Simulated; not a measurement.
# Collinear magnetic orders of NdSbTe, part 2 of 4

Aim: find out whether NdSbTe carries moments, and which collinear order costs least.

Plane-wave spin-polarised DFT; first run at PBE with U = 6 eV on Nd f; each input names its own settings.

So far, largest site moment (μB): step 2 (run 1 (ferro ++)) 3.03.

In doubt: a part-filled 4f shell, where there is one, can sit in one of many states, so energies may not be the lowest and differences between runs may mislead.

## (3) Order 2, typed as antiferro +−

Level of this step: PBE with U = 6 eV on Nd f; plane-wave spin-polarised DFT, collinear, default PAW files, self-consistent single point.

Now an order with opposed moments, at the same cutoff and smearing.

To compare like with like, the orbital state of the lowest run so far is carried over.

Input file input.yaml:

```yaml
crystal:
  lattice:
    - [4.34256079, 0.0, 0.0]
    - [0.0, 4.34256079, 0.0]
    - [0.0, 0.0, 9.59876622]
  atoms:
    - { symbol: Nd, position: [0.0, 0.5, 0.72527875], spin: 3.0 }
    - { symbol: Nd, position: [0.5, 0.0, 0.27472125], spin: -3.0 }
    - { symbol: Sb, position: [0.0, 0.0, 0.0] }
    - { symbol: Sb, position: [0.5, 0.5, 0.0] }
    - { symbol: Te, position: [0.0, 0.5, 0.37531027] }
    - { symbol: Te, position: [0.5, 0.0, 0.62468973] }
magnetization:
  spin_polarized: true
kpoints:
  mp_grid: { grid: [6, 6, 4] }
hamiltonian:
  xc: pbe
  hubbard:
    occupation_matrices:
      a0_more:
        matrix:
          - [0.2279, 0.0, 0.0, 0.0, -0.407, 0.0, 0.0]
          - [0.0, 0.5747, -0.3896, 0.0, 0.0, -0.2683, 0.1017]
          - [0.0, -0.3896, 0.5747, 0.0, 0.0, -0.1017, 0.2683]
          - [0.0, 0.0, 0.0, 0.0088, 0.0, 0.0, 0.0]
          - [-0.407, 0.0, 0.0, 0.0, 0.7774, 0.0, 0.0]
          - [0.0, -0.2683, -0.1017, 0.0, 0.0, 0.4333, -0.3907]
          - [0.0, 0.1017, 0.2683, 0.0, 0.0, -0.3907, 0.4333]
      a0_less:
        matrix:
          - [0.0076, 0.0, 0.0, 0.0, 0.0004, 0.0, 0.0]
          - [0.0, 0.0067, 0.0005, 0.0, 0.0, 0.0033, -0.0001]
          - [0.0, 0.0005, 0.0067, 0.0, 0.0, 0.0001, -0.0033]
          - [0.0, 0.0, 0.0, 0.006, 0.0, 0.0, 0.0]
          - [0.0004, 0.0, 0.0, 0.0, 0.0058, 0.0, 0.0]
          - [0.0, 0.0033, 0.0001, 0.0, 0.0, 0.007, 0.0004]
          - [0.0, -0.0001, -0.0033, 0.0, 0.0, 0.0004, 0.007]
      a1_more:
        matrix:
          - [0.2279, 0.0, 0.0, 0.0, 0.407, 0.0, 0.0]
          - [0.0, 0.5747, 0.3896, 0.0, 0.0, -0.2683, -0.1017]
          - [0.0, 0.3896, 0.5747, 0.0, 0.0, 0.1017, 0.2683]
          - [0.0, 0.0, 0.0, 0.0088, 0.0, 0.0, 0.0]
          - [0.407, 0.0, 0.0, 0.0, 0.7774, 0.0, 0.0]
          - [0.0, -0.2683, 0.1017, 0.0, 0.0, 0.4333, 0.3907]
          - [0.0, -0.1017, 0.2683, 0.0, 0.0, 0.3907, 0.4333]
      a1_less:
        matrix:
          - [0.0076, 0.0, 0.0, 0.0, -0.0004, 0.0, 0.0]
          - [0.0, 0.0067, -0.0005, 0.0, 0.0, 0.0033, 0.0001]
          - [0.0, -0.0005, 0.0067, 0.0, 0.0, -0.0001, -0.0033]
          - [0.0, 0.0, 0.0, 0.006, 0.0, 0.0, 0.0]
          - [-0.0004, 0.0, 0.0, 0.0, 0.0058, 0.0, 0.0]
          - [0.0, 0.0033, -0.0001, 0.0, 0.0, 0.007, -0.0004]
          - [0.0, 0.0001, -0.0033, 0.0, 0.0, -0.0004, 0.007]
    sites:
      - { site: 0, l: f, u_eff: 6.0, starting_ns: [{ spin: up, occupation_matrix: a0_more }, { spin: down, occupation_matrix: a0_less }] }
      - { site: 1, l: f, u_eff: 6.0, starting_ns: [{ spin: up, occupation_matrix: a1_less }, { spin: down, occupation_matrix: a1_more }] }
scf:
  occupations: { method: fermi_dirac, width: 0.05 }
  lower_state_search: "off"
checkpoint:
  write: ground.run
  compress: false
  write_wavefunctions: false
  write_every: 100000
```

On the command line:

```sh
> dft run input.yaml --threads 4 --pin off --max-ram 8192MiB --backend cpu --events-out ev --progress --plain --runs-dir out
```

Numbers of over 12 decimals in the logs are rounded to 6 here.

What it wrote:

```text
Warning: crystal.symmetry: narrowed to the stabiliser of the occupation matrices — unitary ops 8 → 4, anti-unitary 8 → 4; lowered by the specified shells (site 0, l: f), (site 1, l: f); largest admitted image defect 6.7e-16, smallest excluded 8.1e-1 — at a splitting's scale: the group the occupation matrices' own texture admits
[...]
band count auto-derived: 61, from the close of a first SCF at 58 (N_el = 90.0; filled up to band 45; 58 by the electrons, moments and atoms)
[...]
Crystal: 6 atoms, lattice volume = 181.012 Å³
Basis set: ecut = 420 eV, 3529 PW (Γ)
Bands: 58, of which v1, the nominal top of the filled ones, is band 45 counted from 1 (44 counted from 0)
Symmetry: 4 space group operations
k-points: 39 of 144 (time reversal used)
[...]
Starting moments: Σ|m| = 6 μB on 2 of 6 sites
[...]
SCF iter   1: F=—  HF=-41595.372238 eV  |F-HF|=—  |Δ(HF+E_count)|=         —  Δρ=5.23e-2 (↑5.23e-2 ↓5.23e-2)  dr2=1.67e1  dr2_m=3.36e0  M=-0.000 μB ∫|m|=7.345 μB  β_m=1.00  ethr=3.10e-3  ⟨swp⟩=6.4  Hψ=18246  notcnv=0  defer=2
[...]
SCF iter  11: F=—  HF=-41596.221903 eV  |F-HF|=—  |Δ(HF+E_count)|=   1.47e-3  Δρ=9.13e-5 (↑9.13e-5 ↓9.13e-5)  dr2=8.60e-5  dr2_m=3.94e-7  M=-0.000 μB ∫|m|=6.375 μB  β_m=0.30  ethr=2.35e-7  ⟨swp⟩=2.0  Hψ=7869  notcnv=0  defer=186
[...]
spin-set hold released at iteration 11 (settled: charge residual and site-moment steps within their bounds): the magnetisation degrees of freedom join the quasi-Newton model from the next iteration; the mixer history was flushed
SCF iter  12: F=—  HF=-41596.222809 eV  |F-HF|=—  |Δ(HF+E_count)|=   9.07e-4  Δρ=7.00e-5 (↑7.00e-5 ↓7.00e-5)  dr2=5.93e-5  dr2_m=3.35e-7  M=-0.000 μB ∫|m|=6.374 μB  β_m=0.65  ethr=9.56e-8  ⟨swp⟩=2.0  Hψ=4743  notcnv=0  defer=186
[...]
SCF iter  16: F=-41596.223694 eV  HF=-41596.223694 eV  |F-HF|=1.47e-8  |Δ(HF+E_count)|=   1.79e-7  Δρ=2.22e-6 (↑2.22e-6 ↓2.22e-6)  dr2=7.68e-8  dr2_m=2.57e-9  M=0.000 μB ∫|m|=6.373 μB  ethr=1.11e-10  ⟨swp⟩=14.0  Hψ=23375  notcnv=0
SCF 1, on 58 bands, converged in 16 iterations: F = -41596.223694 eV; the run's SCF on all bands comes behind
[...]
The result of the SCF on 58 bands, without forces or a stress, told ahead of the SCF on all bands, whose result is the run's:
SCF converged after 16 iterations
Magnetization: 0.0000 μB (45.0000 up, 45.0000 down)
Absolute magnetization: 6.3745 μB (∫|ρ↑−ρ↓|, with the PAW one-centre terms)
[...]
Per-site moments (μB) at R_I (Å): [(3.043811, 1.327787), (-3.043811, 1.327787), (1.4789155453763548e-9, 1.266645), (1.478915380040164e-9, 1.266645), (0.023092, 1.327787), (-0.023092, 1.327787)]
Free energy (F): -41596.223694 eV
[...]
Internal energy: -41596.217009 eV  (E = F + TS)
E sigma→0 (E₀):  -41596.220352 eV
Entropy (-TS):   -0.006686 eV (-1.114 meV/atom)
Fermi energy:    11.113586 eV
[...]
--- Specified on-site occupations, and those of the state reported ---
  electrons in the specified blocks: 6.1538 specified, 6.1553 found
  site 1 (l=f) ↓: largest change of an orbital's occupation 0.0012; electrons 3.0301 specified, 3.0319 found; spectral distance 0.0009
  site 0 (l=f) ↑: largest change of an orbital's occupation 0.0012; electrons 3.0301 specified, 3.0319 found; spectral distance 0.0009
[...]
--- Band table (eV; the first three rows and the last of 78) ---
  k-point 0 ↑: bands = [... 41 lower, 10.3156, 10.7599, 10.8060, 11.0441, 11.4515, 12.3790, 12.4068, 12.4286, ... 9 higher]
  k-point 1 ↑: bands = [... 41 lower, 10.2528, 10.5076, 10.7691, 10.8167, 11.6113, 12.3809, 12.4057, 12.4211, ... 9 higher]
  k-point 2 ↑: bands = [... 41 lower, 9.8401, 10.1993, 10.7782, 10.8271, 11.7818, 12.3840, 12.4046, 12.4075, ... 9 higher]
  k-point 38 ↓: bands = [... 41 lower, 9.4027, 9.4075, 9.5843, 9.5985, 12.3781, 12.3829, 12.4070, 12.4848, ... 9 higher]
Bands: 61, of which v1, the nominal top of the filled ones, is band 45 counted from 1 (44 counted from 0)
[...]
Starting moments: Σ|m| = 6 μB on 2 of 6 sites; this step starts from the density that it was given
iter 1 solved again at ethr=2.23e-7 eV; its pass at ethr=3.10e-3 eV (dr2=2.00e-4 eV) is discarded
SCF iter   1: F=—  HF=-41596.223694 eV  |F-HF|=—  |Δ(HF+E_count)|=         —  Δρ=2.20e-6 (↑2.19e-6 ↓2.20e-6)  dr2=7.75e-8  dr2_m=2.52e-9  M=0.000 μB ∫|m|=6.373 μB  β_m=0.30  ethr=2.23e-7  ⟨swp⟩=3.9  Hψ=33669  notcnv=0
eigensolver tolerance schedule: the retry pair's looser diagonalisation over-reported the residual by 2585.76 of it (diagonalisation noise at 0.23 of the residual, at the tolerance the schedule requests for it); recorded, not acted on — ethr = c·dr2/N_el stays at c = 1.0e-1
[...]
SCF iter   2: F=-41596.223695 eV  HF=-41596.223694 eV  |F-HF|=1.04e-8  |Δ(HF+E_count)|=   4.17e-8  Δρ=1.83e-6 (↑1.83e-6 ↓1.83e-6)  dr2=5.10e-8  dr2_m=2.04e-9  M=-0.000 μB ∫|m|=6.373 μB  ethr=8.61e-11  ⟨swp⟩=8.3  Hψ=20513  notcnv=0
SCF 2 converged in 2 iterations: F = -41596.223695 eV  dr2 = 5.10e-8
SCF converged after 18 iterations (16 of them on 58 bands)
Magnetization: -0.0000 μB (45.0000 up, 45.0000 down)
Absolute magnetization: 6.3745 μB (∫|ρ↑−ρ↓|, with the PAW one-centre terms)
[...]
Per-site moments (μB) at R_I (Å): [(3.043809, 1.327787), (-3.043809, 1.327787), (3.2541869205996284e-9, 1.266645), (3.2541863581981056e-9, 1.266645), (0.023092, 1.327787), (-0.023092, 1.327787)]
Free energy (F): -41596.223695 eV
[...]
Internal energy: -41596.217009 eV  (E = F + TS)
E sigma→0 (E₀):  -41596.220352 eV
Entropy (-TS):   -0.006686 eV (-1.114 meV/atom)
Fermi energy:    11.113581 eV
[...]
--- Specified on-site occupations, and those of the state reported ---
  electrons in the specified blocks: 6.1538 specified, 6.1553 found
[...]
--- Band table (eV; the first three rows and the last of 78) ---
  k-point 0 ↑: bands = [... 41 lower, 10.3156, 10.7599, 10.8060, 11.0441, 11.4515, 12.3791, 12.4069, 12.4287, ... 12 higher]
  k-point 1 ↑: bands = [... 41 lower, 10.2528, 10.5076, 10.7691, 10.8167, 11.6114, 12.3810, 12.4058, 12.4212, ... 12 higher]
  k-point 2 ↑: bands = [... 41 lower, 9.8401, 10.1993, 10.7782, 10.8271, 11.7818, 12.3841, 12.4047, 12.4076, ... 12 higher]
  k-point 38 ↓: bands = [... 41 lower, 9.4027, 9.4075, 9.5843, 9.5985, 12.3782, 12.3830, 12.4071, 12.4849, ... 12 higher]
Occupation matrices written to <dir>
```

Wall time 53 s (4 threads of Arm Neoverse V2, shared host); peak memory 1.1 GiB; 3.5 min of CPU time.

Site moment by atom:

| atom | site moment (μB) |
| --- | --- |
| Nd1 | 3.04 |
| Nd2 | -3.04 |
| Sb3 | 0.00 |
| Sb4 | 0.00 |
| Te5 | 0.02 |
| Te6 | -0.02 |

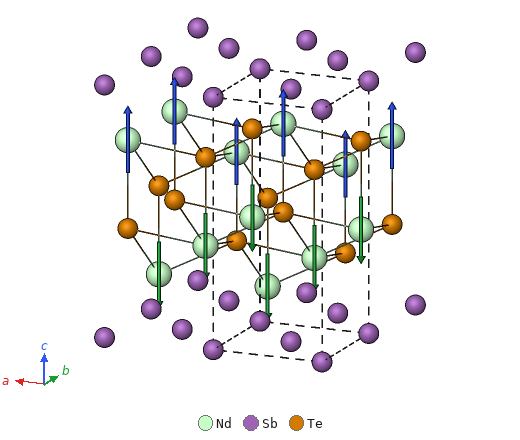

Site moment as arrows, the longest 3.04 μB. Up and down stand for the sign. Arrows give size and sign along the axis of quantisation, drawn up and down the page. The two directions have two colours. 2×2×1 cells are drawn. Some periodic images of atoms are drawn too.

The run ends antiferromagnetic, with moments up to 3.04 μB, 0.897 meV an atom below the first run in free energy.

## (4) Run 3 (antiferro q=(1/2,1/2,0) +−+−)

Wavevectors q are in fractions of the reciprocal vectors of the first cell as typed.

To compare like with like, the orbital state of the lowest run so far is carried over.

This order needs a doubled cell of 12 atoms.

Input file input.yaml:

```yaml
crystal:
  lattice:
    - [8.68512158, 0.0, 0.0]
    - [4.34256079, 4.34256079, 0.0]
    - [0.0, 0.0, 9.59876622]
  atoms:
    - { symbol: Nd, position: [0.75, 0.5, 0.72527875], spin: 3.0 }
    - { symbol: Nd, position: [0.25, 0.5, 0.72527875], spin: -3.0 }
    - { symbol: Nd, position: [0.25, 0.0, 0.27472125], spin: 3.0 }
    - { symbol: Nd, position: [0.75, 0.0, 0.27472125], spin: -3.0 }
    - { symbol: Sb, position: [0.0, 0.0, 0.0] }
    - { symbol: Sb, position: [0.5, 0.0, 0.0] }
    - { symbol: Sb, position: [0.0, 0.5, 0.0] }
    - { symbol: Sb, position: [0.5, 0.5, 0.0] }
    - { symbol: Te, position: [0.75, 0.5, 0.37531027] }
    - { symbol: Te, position: [0.25, 0.5, 0.37531027] }
    - { symbol: Te, position: [0.25, 0.0, 0.62468973] }
    - { symbol: Te, position: [0.75, 0.0, 0.62468973] }
magnetization:
  spin_polarized: true
kpoints:
  mp_grid: { grid: [3, 6, 4] }
hamiltonian:
  xc: pbe
  hubbard:
    occupation_matrices:
      a0_more:
        matrix:
          - [0.2274, 0.0, 0.0, 0.0, -0.4066, 0.0, 0.0]
          - [0.0, 0.5752, -0.389, 0.0, 0.0, -0.2688, 0.1014]
          - [0.0, -0.389, 0.5752, 0.0, 0.0, -0.1014, 0.2688]
          - [0.0, 0.0, 0.0, 0.0092, 0.0, 0.0, 0.0]
          - [-0.4066, 0.0, 0.0, 0.0, 0.778, 0.0, 0.0]
          - [0.0, -0.2688, -0.1014, 0.0, 0.0, 0.4335, -0.3901]
          - [0.0, 0.1014, 0.2688, 0.0, 0.0, -0.3901, 0.4335]
      a0_less:
        matrix:
          - [0.0075, 0.0, 0.0, 0.0, 0.0004, 0.0, 0.0]
          - [0.0, 0.0066, 0.0005, 0.0, 0.0, 0.0032, -0.0001]
          - [0.0, 0.0005, 0.0066, 0.0, 0.0, 0.0001, -0.0032]
          - [0.0, 0.0, 0.0, 0.0058, 0.0, 0.0, 0.0]
          - [0.0004, 0.0, 0.0, 0.0, 0.0057, 0.0, 0.0]
          - [0.0, 0.0032, 0.0001, 0.0, 0.0, 0.0068, 0.0004]
          - [0.0, -0.0001, -0.0032, 0.0, 0.0, 0.0004, 0.0068]
      a1_more:
        matrix:
          - [0.2274, 0.0, 0.0, 0.0, 0.4066, 0.0, 0.0]
          - [0.0, 0.5752, 0.389, 0.0, 0.0, -0.2688, -0.1014]
          - [0.0, 0.389, 0.5752, 0.0, 0.0, 0.1014, 0.2688]
          - [0.0, 0.0, 0.0, 0.0092, 0.0, 0.0, 0.0]
          - [0.4066, 0.0, 0.0, 0.0, 0.778, 0.0, 0.0]
          - [0.0, -0.2688, 0.1014, 0.0, 0.0, 0.4335, 0.3901]
          - [0.0, -0.1014, 0.2688, 0.0, 0.0, 0.3901, 0.4335]
      a1_less:
        matrix:
          - [0.0075, 0.0, 0.0, 0.0, -0.0004, 0.0, 0.0]
          - [0.0, 0.0066, -0.0005, 0.0, 0.0, 0.0032, 0.0001]
          - [0.0, -0.0005, 0.0066, 0.0, 0.0, -0.0001, -0.0032]
          - [0.0, 0.0, 0.0, 0.0058, 0.0, 0.0, 0.0]
          - [-0.0004, 0.0, 0.0, 0.0, 0.0057, 0.0, 0.0]
          - [0.0, 0.0032, -0.0001, 0.0, 0.0, 0.0068, -0.0004]
          - [0.0, 0.0001, -0.0032, 0.0, 0.0, -0.0004, 0.0068]
    sites:
      - { site: 0, l: f, u_eff: 6.0, starting_ns: [{ spin: up, occupation_matrix: a0_more }, { spin: down, occupation_matrix: a0_less }] }
      - { site: 1, l: f, u_eff: 6.0, starting_ns: [{ spin: up, occupation_matrix: a0_less }, { spin: down, occupation_matrix: a0_more }] }
      - { site: 2, l: f, u_eff: 6.0, starting_ns: [{ spin: up, occupation_matrix: a1_more }, { spin: down, occupation_matrix: a1_less }] }
      - { site: 3, l: f, u_eff: 6.0, starting_ns: [{ spin: up, occupation_matrix: a1_less }, { spin: down, occupation_matrix: a1_more }] }
scf:
  occupations: { method: fermi_dirac, width: 0.05 }
  lower_state_search: "off"
checkpoint:
  write: ground.run
  compress: false
  write_wavefunctions: false
  write_every: 100000
```

What it wrote:

```text
[...]
Crystal: 12 atoms, lattice volume = 362.024 Å³
Basis set: ecut = 420 eV, 7085 PW (Γ)
Bands: 116, of which v1, the nominal top of the filled ones, is band 90 counted from 1 (89 counted from 0)
Symmetry: 4 space group operations
k-points: 24 of 72 (time reversal used)
[...]
Starting moments: Σ|m| = 12 μB on 4 of 12 sites
[...]
k-point 1 ↑: bands = [... 86 lower, 10.2607, 10.5071, 10.7921, 10.7933, 11.5936, 12.3777, 12.3823, 12.3824, ... 27 higher]
  k-point 2 ↑: bands = [... 86 lower, 9.8391, 10.2061, 10.8019, 10.8029, 11.7644, 12.3802, 12.3826, 12.3840, ... 27 higher]
  k-point 23 ↓: bands = [... 86 lower, 9.9195, 9.9301, 10.5599, 10.5738, 11.8767, 11.8782, 12.3758, 12.3803, ... 27 higher]
Occupation matrices written to <dir>
[key lines of the parts left out:]
SCF converged after 19 iterations (17 of them on 116 bands)
Magnetization: 0.0000 μB (90.0000 up, 90.0000 down)
Free energy (F): -83192.444616 eV
Fermi energy:    11.112726 eV
```

It took 84 s on 4 threads; peak memory 2.2 GiB.

Site moment by atom:

| atom | site moment (μB) |
| --- | --- |
| Nd1 | 3.04 |
| Nd2 | -3.04 |
| Nd3 | 3.04 |
| Nd4 | -3.04 |
| Sb5 | 0.00 |
| Sb6 | 0.00 |
| Sb7 | 0.00 |
| Sb8 | 0.00 |
| Te9 | -0.01 |
| Te10 | 0.01 |
| Te11 | -0.01 |
| Te12 | 0.01 |

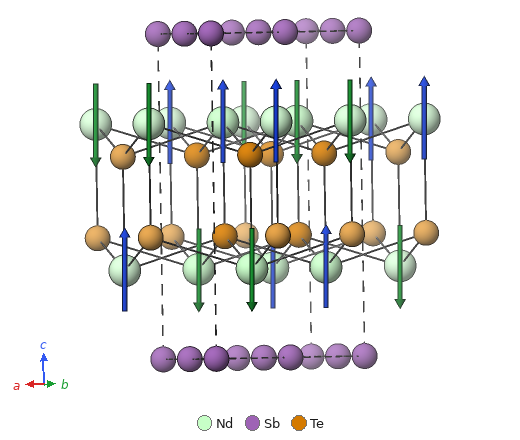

Site moment as arrows, the longest 3.04 μB. Up and down stand for the sign. Arrows give size and sign along the axis of quantisation, drawn up and down the page. The two directions have two colours. Some periodic images of atoms are drawn too.

The run ends antiferromagnetic, with moments up to 3.04 μB, 0.666 meV an atom below the first run in free energy.

## (5) Run 4 (antiferro q=(0,1/2,0) +−+−)

A self-consistent run from these starting moments shows which magnetic state they lead to.

The shells start from the occupation matrices of the lowest run so far, in the hope that the orders share one orbital state.

This order needs a doubled cell of 12 atoms.

This run holds the same structure in another cell (a 8.685 → 4.343 Å, b 6.141 → 8.685 Å, γ 45.0 → 90.0°).

Changes to input.yaml since step 4:

```diff
@@ -2,18 +2,18 @@
   lattice:
-    - [8.68512158, 0.0, 0.0]
-    - [4.34256079, 4.34256079, 0.0]
+    - [4.34256079, 0.0, 0.0]
+    - [0.0, 8.68512158, 0.0]
     - [0.0, 0.0, 9.59876622]
   atoms:
-    - { symbol: Nd, position: [0.75, 0.5, 0.72527875], spin: 3.0 }
-    - { symbol: Nd, position: [0.25, 0.5, 0.72527875], spin: -3.0 }
-    - { symbol: Nd, position: [0.25, 0.0, 0.27472125], spin: 3.0 }
-    - { symbol: Nd, position: [0.75, 0.0, 0.27472125], spin: -3.0 }
+    - { symbol: Nd, position: [0.0, 0.25, 0.72527875], spin: 3.0 }
+    - { symbol: Nd, position: [0.0, 0.75, 0.72527875], spin: -3.0 }
+    - { symbol: Nd, position: [0.5, 0.0, 0.27472125], spin: 3.0 }
+    - { symbol: Nd, position: [0.5, 0.5, 0.27472125], spin: -3.0 }
     - { symbol: Sb, position: [0.0, 0.0, 0.0] }
-    - { symbol: Sb, position: [0.5, 0.0, 0.0] }
     - { symbol: Sb, position: [0.0, 0.5, 0.0] }
-    - { symbol: Sb, position: [0.5, 0.5, 0.0] }
-    - { symbol: Te, position: [0.75, 0.5, 0.37531027] }
-    - { symbol: Te, position: [0.25, 0.5, 0.37531027] }
-    - { symbol: Te, position: [0.25, 0.0, 0.62468973] }
-    - { symbol: Te, position: [0.75, 0.0, 0.62468973] }
+    - { symbol: Sb, position: [0.5, 0.25, 0.0] }
+    - { symbol: Sb, position: [0.5, 0.75, 0.0] }
+    - { symbol: Te, position: [0.0, 0.25, 0.37531027] }
+    - { symbol: Te, position: [0.0, 0.75, 0.37531027] }
+    - { symbol: Te, position: [0.5, 0.0, 0.62468973] }
+    - { symbol: Te, position: [0.5, 0.5, 0.62468973] }
 magnetization:
@@ -21,3 +21,3 @@
 kpoints:
-  mp_grid: { grid: [3, 6, 4] }
+  mp_grid: { grid: [6, 3, 4] }
 hamiltonian:
```

What it wrote:

```text
[...]
Crystal: 12 atoms, lattice volume = 362.024 Å³
Basis set: ecut = 420 eV, 7083 PW (Γ)
Bands: 116, of which v1, the nominal top of the filled ones, is band 90 counted from 1 (89 counted from 0)
Symmetry: 2 space group operations
k-points: 28 of 72 (time reversal used)
[...]
Starting moments: Σ|m| = 12 μB on 4 of 12 sites
[...]
k-point 1 ↑: bands = [... 86 lower, 10.4270, 10.5093, 10.7911, 10.7914, 11.2937, 11.2965, 11.5960, 12.3835, ... 27 higher]
  k-point 2 ↑: bands = [... 86 lower, 10.4890, 10.4906, 10.8010, 10.8011, 11.5100, 11.5123, 11.7658, 12.3899, ... 27 higher]
  k-point 27 ↓: bands = [... 86 lower, 9.7563, 9.7563, 10.1754, 10.1754, 12.3762, 12.3762, 12.3883, 12.3883, ... 27 higher]
Occupation matrices written to <dir>
[key lines of the parts left out:]
SCF converged after 19 iterations (17 of them on 116 bands)
Magnetization: 0.0000 μB (90.0000 up, 90.0000 down)
Free energy (F): -83192.447818 eV
Fermi energy:    11.113223 eV
```

Elapsed: 93 s, on 4 threads; peak memory 2.4 GiB; 6.1 min of CPU time.

The run ends antiferromagnetic, with moments up to 3.04 μB, 0.933 meV an atom below the first run in free energy.

(Continued in part 3 of 4.)

[Logs and program files are shortened in this print: banners, set-up blocks, solver, clock and traceback lines can be left out without a mark of their own.]

[Logs are printed without paths, hosts, clocks, repeated set-up lines and the standing remarks that a program may print on its own settings, such as how far it seeks lower states.]

[Hosts, paths, dates, database ids (printed as entryN), source tags and the programs' standing remarks are cut or masked in the printed files.]

[Where a cell is said to come from a database of computed structures, the database is the Materials Project.]
